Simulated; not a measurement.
## Run report: GaNi, single-point calculation

- system: GaNi (Pm-3m, 2 atoms in the cell)
- method: DFT, PBEsol, PAW with the program's default frozen-core files, scalar-relativistic, spin-polarised

The structure derives from an entry of the Crystallography Open Database. It belongs to a series of runs on one base structure; here: free moments from the typed start, PAW files. Figures and captions count atoms from 1; the log counts them from 0 in places.

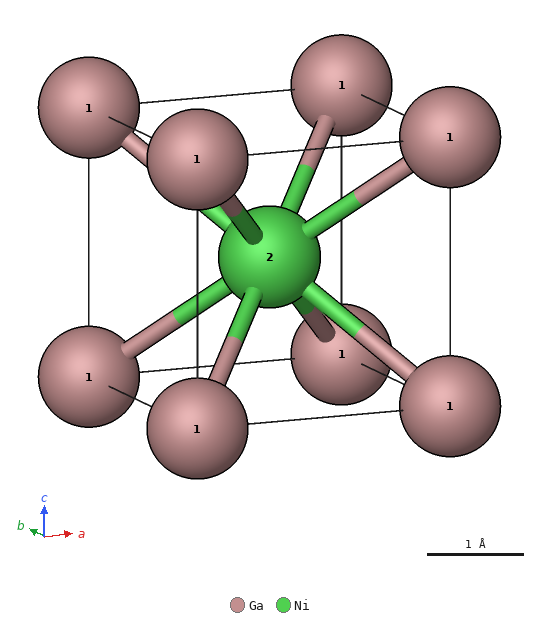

Figure 1. The structure (ball-and-stick view of the cell of the calculation, seen slightly off an axis; atoms are numbered from 1 in the order of the input).

**Input file**
```yaml
crystal:
  lattice:
    - [2.886, 0.0, 0.0]
    - [0.0, 2.886, 0.0]
    - [0.0, 0.0, 2.886]
  atoms:
    - { symbol: Ga, position: [0.0, 0.0, 0.0] }
    - { symbol: Ni, position: [0.5, 0.5, 0.5], spin: 1.5 }
magnetization:
  spin_polarized: true
kpoints:
  mp_grid: { grid: [12, 12, 12] }
scf:
  occupations: { method: fermi_dirac, width: 0.05 }
  lower_state_search: "off"
hamiltonian:
  xc: pbesol
  pseudopotentials: { kind: paw }
output:
  forces: true
  stress: true
  eigenvalues: true
  write_density: true
  write_potential: true
  elf: true
  volumetric_format: npy
```

Hardware: 2 threads of Intel Xeon @ 2.50GHz (Skylake/Cascade Lake), 12 GiB of memory available, shared host.

Launched with:
```bash
dft run input.yaml --threads 2 --pin off --max-ram 5120MiB --backend cpu --events-out ev --progress --plain --runs-dir out
```

**What the program printed**
```
Engine: dft, x86_64-unknown-linux-gnu
Pseudopotentials: kind: paw
Pseudopotential: Ga, paw, valence charge 13, recommended cutoff 420 eV (normal), Ga.paw
Pseudopotential: Ni, paw, valence charge 18, recommended cutoff 420 eV (normal), Ni.paw
Functional definition: PBEsol
  exchange = pbesol_x
  correlation = pbesol_c
Crystal: 2 atoms, lattice volume = 24.037 Å³
Basis set: ecut = 420 eV, 461 PW (Γ), exchange–correlation on 40×40×40 points (8 copies of the dense FFT grid, shifted against one another)
Bands: 21, of which v1, the nominal top of the filled ones, is band 16 counted from 1 (15 counted from 0)
Symmetry: 48 space group operations
Space group: Pm-3m (ITA 221), of the structure as read, at distance tolerance 2.9e-5 Å
Magnetic group: BNS 221.92 (UNI 1594), of the structure as read, at distance tolerance 2.9e-5 Å
k-points: 84 of 1728
Non-local potential: Ga, projectors of the file, l = 0: 2, l = 1: 2, l = 2: 3, l = 3: 1
Non-local potential: Ni, projectors of the file, l = 0: 3, l = 1: 2, l = 2: 3, l = 3: 1
PAW form: soft (Blöchl's): semilocal exchange-correlation on the pseudo side does not see the compensation charge
PAW frozen core: Ga, regenerated for the run's functional, and the local potential with it (the file was generated under x = pbe(κ = 0.804, μ = 0.2195149727645171), c = pbe(β = 0.06672455060314922))
PAW frozen core: Ni, regenerated for the run's functional, and the local potential with it (the file was generated under x = pbe(κ = 0.804, μ = 0.2195149727645171), c = pbe(β = 0.06672455060314922))
PAW one-centre angular grid: Ga, 590 points (default); XC on 64 Gauss nodes
PAW one-centre angular grid: Ni, 590 points (default); XC on 64 Gauss nodes
Initial density: superposition of atomic densities (chi_scale 0.1, normalization cell)
Starting moments: Σ|m| = 1.5 μB on 1 of 2 sites
Initial wavefunctions: pseudopotential atomic-orbital guess
Functional: x = pbesol(κ = 0.804, μ = 0.12345679012345678), c = pbesol(β = 0.046)
SCF iter   1: F=—  HF=-9549.412706 eV  |F-HF|=—  |Δ(HF+E_count)|=         —  Δρ=1.77e-1 (↑4.83e-2 ↓1.77e-1)  dr2=4.44e0  dr2_m=2.57e0  M=0.236 μB ∫|m|=0.324 μB  β_m=0.30  ethr=3.10e-3  ⟨swp⟩=5.4  Hψ=14947  notcnv=0
preconditioner: auto → none  [metal: Δε(μ)=0.055 eV  Ē_g=15.860 eV  σ=0.050 eV  W_gap=0.26  n_scr=6 (ndim 8)  ℏωp=36.3 eV  f_vac=0.000  D(μ)=0.59/eV (n_scr^D=0)  sad-step TF]
SCF iter   2: F=—  HF=-9549.050975 eV  |F-HF|=—  |Δ(HF+E_count)|=   3.62e-1  Δρ=7.85e-2 (↑7.85e-2 ↓7.17e-2)  dr2=4.04e-1  dr2_m=1.16e0  M=0.261 μB ∫|m|=0.363 μB  β_m=0.30  ethr=3.10e-3  ⟨swp⟩=3.3  Hψ=7435  notcnv=0  defer=190
SCF iter   3: F=—  HF=-9548.954346 eV  |F-HF|=—  |Δ(HF+E_count)|=   9.66e-2  Δρ=6.43e-2 (↑5.25e-2 ↓6.43e-2)  dr2=1.94e-1  dr2_m=7.23e-1  M=0.213 μB ∫|m|=0.300 μB  β_m=0.30  ethr=1.30e-3  ⟨swp⟩=2.6  Hψ=6449  notcnv=0  defer=190
SCF iter   4: F=—  HF=-9548.921902 eV  |F-HF|=—  |Δ(HF+E_count)|=   3.24e-2  Δρ=4.56e-2 (↑4.56e-2 ↓4.11e-2)  dr2=4.36e-3  dr2_m=4.12e-1  M=0.193 μB ∫|m|=0.270 μB  β_m=0.30  ethr=6.27e-4  ⟨swp⟩=2.6  Hψ=5322  notcnv=0  defer=190
SCF iter   5: F=—  HF=-9548.950912 eV  |F-HF|=—  |Δ(HF+E_count)|=   2.90e-2  Δρ=3.55e-2 (↑3.55e-2 ↓3.40e-2)  dr2=7.60e-4  dr2_m=2.66e-1  M=0.162 μB ∫|m|=0.227 μB  β_m=0.30  ethr=1.41e-5  ⟨swp⟩=2.0  Hψ=7329  notcnv=0  defer=185
SCF iter   6: F=—  HF=-9548.970296 eV  |F-HF|=—  |Δ(HF+E_count)|=   1.94e-2  Δρ=2.95e-2 (↑2.95e-2 ↓2.64e-2)  dr2=1.94e-3  dr2_m=1.72e-1  M=0.136 μB ∫|m|=0.192 μB  β_m=0.30  ethr=2.45e-6  ⟨swp⟩=2.1  Hψ=6456  notcnv=0  defer=185
Mixer restart at iter 6: flushing history
spin-set hold released at iteration 6 (site moments contracting): the magnetisation degrees of freedom join the quasi-Newton model from the next iteration; the mixer history was flushed
SCF iter   7: F=—  HF=-9548.980707 eV  |F-HF|=—  |Δ(HF+E_count)|=   1.04e-2  Δρ=2.45e-2 (↑2.13e-2 ↓2.45e-2)  dr2=1.60e-3  dr2_m=1.16e-1  M=0.113 μB ∫|m|=0.158 μB  β_m=0.56  ethr=2.45e-6  ⟨swp⟩=1.7  Hψ=5063  notcnv=0  defer=184
SCF iter   8: F=—  HF=-9549.125212 eV  |F-HF|=—  |Δ(HF+E_count)|=   1.45e-1  Δρ=4.35e-2 (↑4.35e-2 ↓3.25e-2)  dr2=9.47e-1  dr2_m=6.85e-3  M=0.049 μB ∫|m|=0.066 μB  β_m=0.19  ethr=2.45e-6  ⟨swp⟩=4.0  Hψ=10210  notcnv=0  defer=181  recentre
SCF iter   9: F=—  HF=-9548.995032 eV  |F-HF|=—  |Δ(HF+E_count)|=   1.30e-1  Δρ=1.21e-2 (↑1.17e-2 ↓1.21e-2)  dr2=2.76e-5  dr2_m=3.11e-2  M=0.067 μB ∫|m|=0.092 μB  β_m=0.45  ethr=2.45e-6  ⟨swp⟩=3.3  Hψ=10240  notcnv=0  defer=177
SCF iter  10: F=—  HF=-9549.000739 eV  |F-HF|=—  |Δ(HF+E_count)|=   5.71e-3  Δρ=1.23e-3 (↑1.06e-3 ↓1.23e-3)  dr2=1.12e-5  dr2_m=2.88e-4  M=0.008 μB ∫|m|=0.013 μB  β_m=0.72  ethr=8.92e-8  ⟨swp⟩=3.0  Hψ=7645  notcnv=0  defer=177
SCF iter  11: F=—  HF=-9549.000918 eV  |F-HF|=—  |Δ(HF+E_count)|=   1.79e-4  Δρ=3.15e-4 (↑3.15e-4 ↓1.84e-4)  dr2=6.87e-6  dr2_m=1.25e-5  M=-0.001 μB ∫|m|=0.001 μB  β_m=0.86  ethr=3.61e-8  ⟨swp⟩=2.1  Hψ=5973  notcnv=0  defer=177
SCF iter  12: F=—  HF=-9549.000927 eV  |F-HF|=—  |Δ(HF+E_count)|=   9.06e-6  Δρ=2.51e-5 (↑2.06e-5 ↓2.51e-5)  dr2=2.18e-8  dr2_m=1.03e-7  M=-0.000 μB ∫|m|=0.000 μB  β_m=0.93  ethr=2.21e-8  ⟨swp⟩=2.0  Hψ=4286  notcnv=0  defer=177
iter 13 did not close the SCF: its close was put off for a magnetic moment that had not settled (scf_convergence_deferred on its scf_iter line)
SCF iter  13: F=-9549.000927 eV  HF=-9549.000927 eV  |F-HF|=4.53e-8  |Δ(HF+E_count)|=   1.57e-7  Δρ=7.99e-6 (↑5.05e-6 ↓7.99e-6)  dr2=1.87e-8  dr2_m=1.22e-9  M=0.000 μB ∫|m|=0.000 μB  β_m=0.77  ethr=7.03e-11  ⟨swp⟩=12.2  Hψ=24359  notcnv=0
iter 14 did not close the SCF: its close was put off for a magnetic moment that had not settled (scf_convergence_deferred on its scf_iter line)
SCF iter  14: F=-9549.000927 eV  HF=-9549.000927 eV  |F-HF|=2.48e-9  |Δ(HF+E_count)|=   1.23e-8  Δρ=2.77e-6 (↑1.58e-6 ↓2.77e-6)  dr2=1.32e-9  dr2_m=5.73e-10  M=0.000 μB ∫|m|=0.000 μB  β_m=0.67  ethr=6.03e-11  ⟨swp⟩=5.0  Hψ=18680  notcnv=0
iter 15 did not close the SCF: its close was put off for a magnetic moment that had not settled (scf_convergence_deferred on its scf_iter line)
SCF iter  15: F=-9549.000927 eV  HF=-9549.000927 eV  |F-HF|=2.73e-11  |Δ(HF+E_count)|=  6.84e-10  Δρ=8.71e-7 (↑8.71e-7 ↓5.61e-7)  dr2=5.49e-11  dr2_m=1.04e-10  M=0.000 μB ∫|m|=0.000 μB  β_m=0.83  ethr=4.27e-12  ⟨swp⟩=4.6  Hψ=17471  notcnv=0
SCF iter  16: F=-9549.000927 eV  HF=-9549.000927 eV  |F-HF|=5.46e-12  |Δ(HF+E_count)|=  9.64e-11  Δρ=2.09e-7 (↑9.54e-8 ↓2.09e-7)  dr2=1.03e-11  dr2_m=3.04e-12  M=-0.000 μB ∫|m|=0.000 μB  ethr=1.00e-12  ⟨swp⟩=4.0  Hψ=15399  notcnv=0
WARN: the starting moments were not kept: the SCF closed with an absolute magnetisation of 1.3e-6 μB, where they sum to 1.5 μB in size (1 site). That is at most 0.1 of that sum. Measured as dr2_m measures the in/out step, that magnetisation stands 1.5e-12 eV from none, at or under the dr2_threshold of 1.0e-7 eV: it is no larger than a step whose dr2_m would equal this threshold. The system may hold no moment; this SCF shows only that its start led to no more than that. To try another start: raise the starting moments (crystal.atoms[].spin, magnetization.per_species, magnetization.initial_magnetization, or on a non-collinear deck that types none of these the spinor_matrix: blocks that start its atoms; where the total moment is fixed, keep their sum and leave initial_magnetization as it is; typed ones take the place of any that the run laid by itself, positive ones on a crystal's lanthanoids without a Hubbard term where scf.initial_density.shell_occupations: [] is typed) or, if the notice of its spin-set hold's release reads "site moments contracting" or "site moments show no strong build", lengthen the hold (scf.mixing.spin_hold: { on: { confirm: 4 } }). Each may lead to a state that holds a moment. A second SCF, from the converged charge density, with the starting moments and any scf.initial_density.shell_occupations laid on it anew, would have followed, and was not run: the deck does not ask for one (magnetization.retry_lost_moments is false, the default). To let it run, set magnetization.retry_lost_moments: true and run the deck again, where that key's refused combinations let it; where memory then withholds it, that run's warning says so.
SCF 1 converged in 16 iterations: F = -9549.000927 eV  dr2 = 1.03e-11
  greatest PAW one-centre occupation: 1.001 electrons in one spin orbital (limit 2), on the Ni atom at site 1 (counted from 0), in its partial waves of l = 1
```

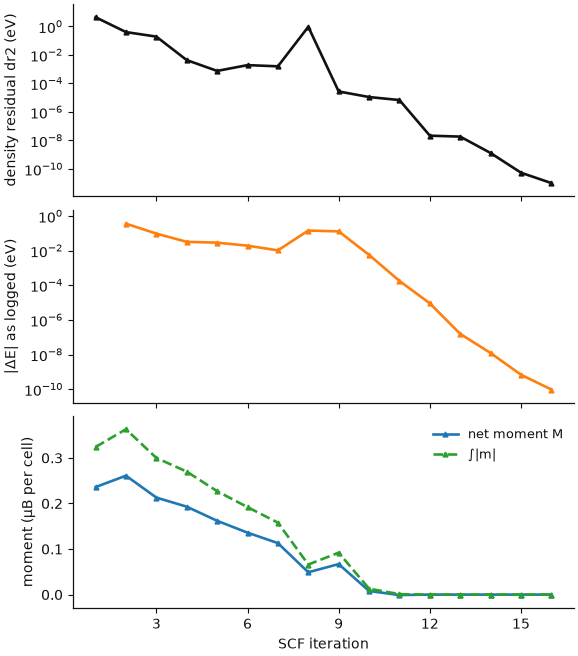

Figure 2. Convergence of the self-consistent field: density residual dr2, size of the energy change and magnetic moment against the SCF iteration. The residual falls unevenly and jumps up by a factor of two or more 2 times on the way down. The net moment goes from 0.2 to 0.0 μB per cell, and ∫|m| falls to zero.

```
SCF converged after 16 iterations
Magnetization: -0.0000 μB (15.5000 up, 15.5000 down)
Absolute magnetization: 0.0000 μB (∫|ρ↑−ρ↓|, with the PAW one-centre terms)
Spin contamination: 0.0000 ħ² per cell (⟨S²⟩ above its minimum at these occupations)
Per-site moments (μB) at R_I (Å): [(1.203990012209735e-7, 1.0309815925702797), (-9.150746955150779e-7, 1.0309815925702797)]
Free energy (F): -9549.000927 eV
Harris-Foulkes:  -9549.000927 eV  (|F-HF|=5.46e-12)
Internal energy: -9548.993155 eV  (E = F + TS)
E sigma→0 (E₀):  -9548.997041 eV
Entropy (-TS):   -0.007773 eV (-3.886 meV/atom)
Fermi energy:    16.528812 eV
--- Per-component energies (eV) ---
  E_band       = -266.267282
  E_kinetic    = 403.683407
  E_local      = -5159.323500  (includes V_loc(G=0)·N_el)
  E_nonlocal   = 1067.996742
  E_hartree    = 2268.002082
  E_xc         = -154.164977
  E_vxc        = -169.071498  (∫ρ·V_xc dr)
  E_paw        = -3550.343182  (= ΣΔE_a)
  E_vpaw       = -945.557220  (= ΣTr[D̂ρ^β])
  E_aug_tail   = 0.000408  (compensation charges beyond the density's cutoff)
  E_ewald      = -4425.904401
  E_core_change = 1.060267  (= ΣΔE_core)
  E_smearing   = -0.007773  (= −TS)
  E_closure    = 0.000000  (closes the sum)
  Σ components = -9549.000927   (vs F -9549.000927, Δ=0.00e0)
--- Forces (eV/Å), atoms counted from 1 ---
  atom   1  Ga    -0.00000000     0.00000000    -0.00000000
  atom   2  Ni     0.00000000     0.00000000    -0.00000000
  max |Σ_I F_I| component: 4.54e-30 eV/Å
--- Stress (GPa, compression-positive) ---
       -2.289231       0.000000       0.000000
        0.000000      -2.289231       0.000000
        0.000000       0.000000      -2.289231
  P = ⅓ Tr σ = -2.2892 GPa (-22.892 kbar)
--- Band table (eV; the first three rows and the last of 168) ---
  k-point 0 ↑: bands = ["-86.3688", "-46.9269", "-46.9269", "-46.9269", "1.3058", "1.3058", "1.6453", "1.6453", "1.6453", "4.2998", "13.6296", "13.6296", "15.1348", "15.1348", "15.1348", "21.4412", "21.4412", "21.4412", "27.0715", "27.0715", "28.1470"]
  k-point 1 ↑: bands = ["-86.3687", "-46.9284", "-46.9267", "-46.9267", "1.3093", "1.3237", "1.6386", "1.6386", "1.6468", "4.4297", "13.6112", "13.6419", "15.0636", "15.0636", "15.1351", "20.4060", "21.6572", "21.6572", "27.1106", "27.5812", "29.0032"]
  k-point 2 ↑: bands = ["-86.3685", "-46.9326", "-46.9264", "-46.9264", "1.3188", "1.3711", "1.6203", "1.6203", "1.6508", "4.8202", "13.4896", "13.6757", "14.8829", "14.8829", "15.1357", "18.5584", "22.2715", "22.2715", "27.2283", "27.8827", "31.6029"]
  k-point 83 ↓: bands = ["-86.3646", "-46.9456", "-46.9456", "-46.9456", "1.3836", "1.3836", "1.3836", "1.8046", "1.8046", "12.2596", "12.2596", "12.2596", "15.6294", "15.6294", "17.0534", "19.9887", "19.9887", "19.9887", "20.6360", "20.6360", "20.6360"]
```

**File v_z.tsv**
```
# z_ang	v_es[eV]	v_tot_up[eV]	v_tot_dn[eV]
# format = dft-planar-average/11
# xc	pbesol
# density_cutoff_ev	1680
# datasets	Ga=:simpson_from_first_knot:soft:shift=-1252651	Ni=:simpson_from_first_knot:soft:shift=-1124341
# lattice	2.886000000	0.000000000	0.000000000
# lattice	0.000000000	2.886000000	0.000000000
# lattice	0.000000000	0.000000000	2.886000000
# sites	2
# site	31	0.000000000	0.000000000	0.000000000
# site	28	1.443000000	1.443000000	1.443000000
0.000000	8.706728e0	-3.788813e0	-3.788812e0
0.144300	8.811103e0	-3.626088e0	-3.626087e0
0.288600	9.114010e0	-3.142907e0	-3.142907e0
0.432900	9.584339e0	-2.417528e0	-2.417528e0
0.577200	9.957786e0	-1.850335e0	-1.850335e0
0.721500	9.730716e0	-2.080989e0	-2.080990e0
0.865800	8.724603e0	-3.292007e0	-3.292008e0
1.010100	7.022822e0	-5.303700e0	-5.303701e0
1.154400	5.145985e0	-7.505118e0	-7.505120e0
1.298700	3.795310e0	-9.102314e0	-9.102316e0
1.443000	3.310771e0	-9.678008e0	-9.678011e0
1.587300	3.795310e0	-9.102314e0	-9.102316e0
1.731600	5.145985e0	-7.505118e0	-7.505120e0
1.875900	7.022822e0	-5.303700e0	-5.303701e0
2.020200	8.724603e0	-3.292007e0	-3.292008e0
2.164500	9.730716e0	-2.080989e0	-2.080990e0
2.308800	9.957786e0	-1.850335e0	-1.850335e0
2.453100	9.584339e0	-2.417528e0	-2.417528e0
2.597400	9.114010e0	-3.142907e0	-3.142907e0
2.741700	8.811103e0	-3.626088e0	-3.626087e0
```

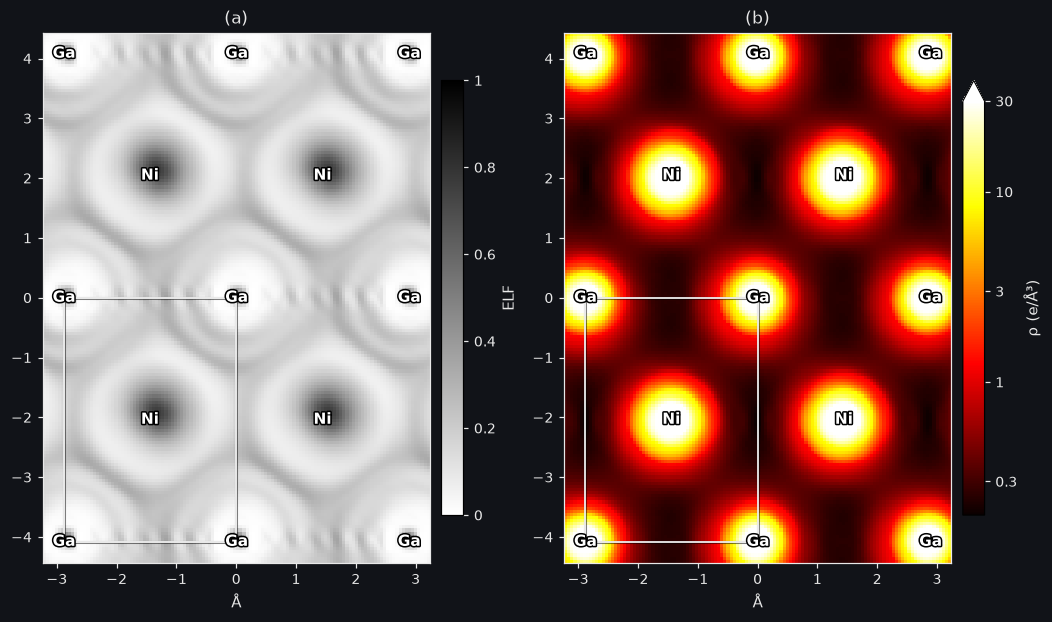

Figure 3. (a) ELF; (b) valence charge density (pseudo) on the (011) plane of the conventional cell. Atoms in the plane: Ga and Ni. Ga–Ni (2.50 Å): ρ is about 0.32 e/Å³ halfway; the ELF is about 0.30 at the midpoint (no shared electron pair). Away from the nuclei the density in this plane falls to 0.2 e/Å³ at its lowest. The strong features right at Ga and Ni lie inside the PAW spheres (semicore, d or f shells) and say nothing about bonding. The fields are those of the smooth PAW valence density.

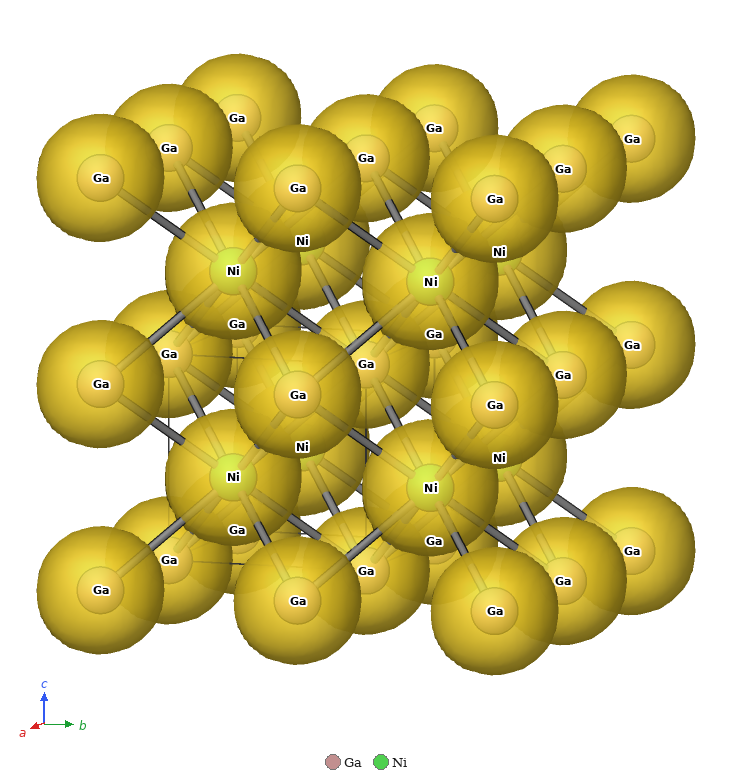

Figure 4. Isosurface of the valence pseudo-density at 0.5 e/Å³ (yellow), seen slightly off an axis. Sticks mark near contacts. The outline is the cell set on symmetry axes. At this value the density breaks into separate islands; it holds about 85 % of the electrons treated as valence (semicore included). It is pinched off along the Ga–Ni (2.50 Å) contacts. On the grid the lowest density along these lines, outside the cores, is 0.32 e/Å³ (Ga–Ni, 2.50 Å).

**Results in brief**

| quantity | value |
| --- | --- |
| outcome | converged |
| space group (tolerance 0.01 Å) | Pm-3m (221) |
| electrons treated | 31 |
| free energy | −9549.0009 eV |
| Fermi energy | 16.529 eV |
| net moment of the cell | 0.00 μB |
| integrated absolute moment | 0.00 μB |
| pressure | −2.29 GPa |
| largest force (length of the vector) | under 0.001 eV/Å |
| wall time | 6 s (CPU time 12 s) |
| peak memory | 0.42 GiB |

The program warns: some starting moments were not kept.
